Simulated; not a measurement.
The system is MnPt3, space group Pm-3m.

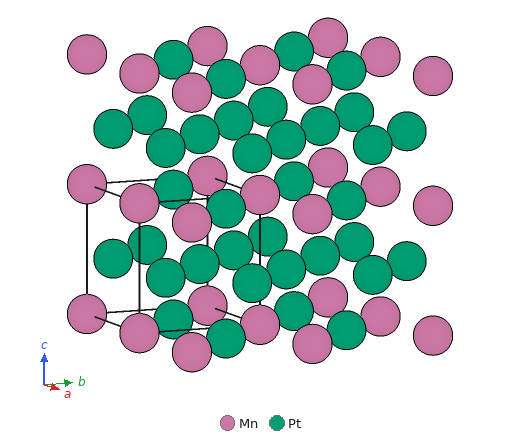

The structure (manganese pink, platinum teal). 2×2×2 cells are drawn. Some periodic images of atoms are drawn too.

Symmetry: Pm-3m, No. 221, cubic system. Conventional cell: a = 3.900 Å, b = 3.900 Å, c = 3.900 Å, α = 90.00°, β = 90.00°, γ = 90.00°. Nearest to Mn lie 12 Pt at 2.76 Å. Pt has 4 Mn at 2.76 Å and 8 Pt at 2.76 Å nearest. Farther neighbours are not listed.

```xyz
4
Lattice="3.9000 0.0000 0.0000 0.0000 3.9000 0.0000 0.0000 0.0000 3.9000" Properties=species:S:1:pos:R:3 pbc="T T T"
Mn    0.0000    0.0000    0.0000
Pt    0.0000    1.9500    1.9500
Pt    1.9500    0.0000    1.9500
Pt    1.9500    1.9500    0.0000
```

Computed with an electronic-structure code: PBEsol; plane-wave spin-polarised DFT, collinear, PAW, self-consistent single point; PAW set soft_1. Run with cutoff 420 eV, 10×10×10 k-mesh, Fermi-Dirac occupations, smearing width 0.1 eV, search for lower states off, initial order ferro +, supercell matrix ([1, 0, 0], [0, 1, 0], [0, 0, 1]), start orbitals atoms, PAW set soft 1, starting moments 3.5 0 0 0 μB. The run is spin-polarised. Functional: PBEsol. The cell is a database entry; whether it is the phase that this substance takes at low temperature was not checked, so the results belong to this structure alone. The program's own search for lower states was off in the run that this rests on.

Question: Give the site moment at this level of theory.

The site moments add up to 4.16 μB, near the cell's 4.19 μB; the rest lies between the atoms. Symmetry leaves 2 kinds of site among the 4 atoms, and equivalent atoms carry values of equal size. Of the site moment by atom, the largest in size is 3.72 μB, on Mn1.

Site moment by atom:

```csv
atom,site moment (μB)
Mn1,3.72
Pt2,0.15
Pt3,0.15
Pt4,0.15
```

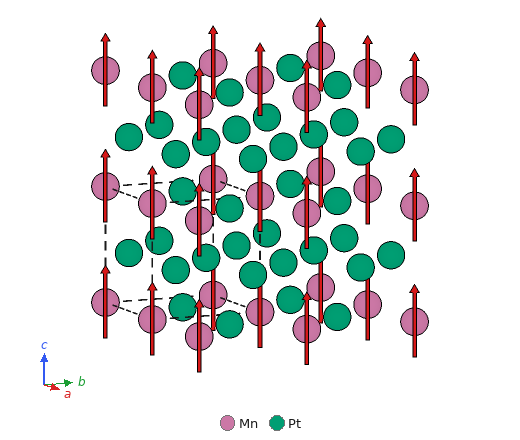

Site moment as arrows, the longest 3.72 μB. Up and down stand for the sign. Arrows give size and sign along the axis of quantisation, drawn up and down the page. 2×2×2 cells are drawn.

The run (SCF, PBEsol, spin-polarised, MnPt3, 4 atoms, k-mesh 10×10×10, cutoff 420 eV) took 3.5 s on 4 threads of Intel Xeon 6975P-C (Granite Rapids), shared host.

[Logs and program files are shortened in this print: banners, set-up blocks, solver, clock and traceback lines can be left out without a mark of their own.]

[Logs are printed without paths, hosts, clocks, repeated set-up lines and the standing remarks that a program may print on its own settings, such as how far it seeks lower states.]

[Hosts, paths, dates, database ids (printed as entryN), source tags and the programs' standing remarks are cut or masked in the printed files.]

[Where a cell is said to come from a database of computed structures, the database is the Materials Project.]
